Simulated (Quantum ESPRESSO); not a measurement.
# The crystal structure of LaRu₂

LaRu₂, cubic, space group Fd3̄m (No. 227); a = 7.604 Å. This is the relaxed structure, by PBEsol in Quantum ESPRESSO.

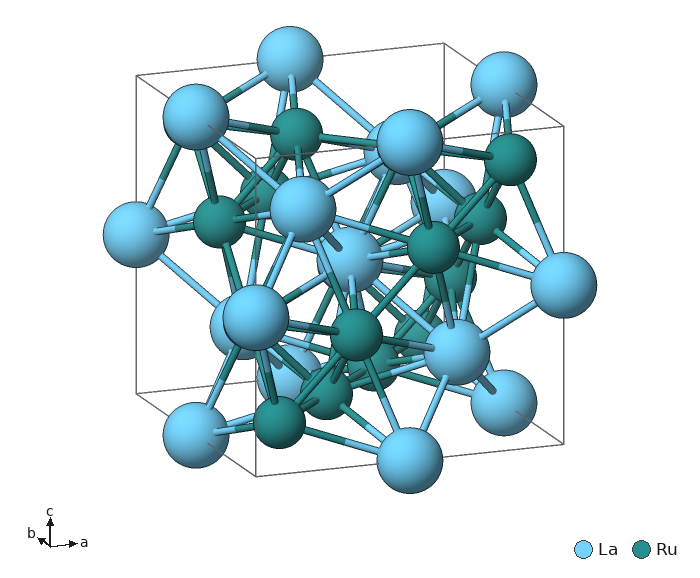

Thin lines mark the conventional cell.

Around each La lie four La, at the corners of a regular tetrahedron, 3.29 Å away. Around each Ru lie six La and six Ru, at the corners of a distorted icosahedron, six at 2.69 Å and six at 3.15 Å.

With 8 formula units in a cell of 439.7 Å³ the density is 10.30 g/cm³.

Measured cost: 1.8 min on 8 MPI ranks of Arm Neoverse V2, shared host (Quantum ESPRESSO's pw.x, cell relaxation, PBEsol, LaRu2, 6 atoms, k-mesh 6×6×6, cutoff 612.3 eV).

[This study's Quantum ESPRESSO runs used version 7.5.]
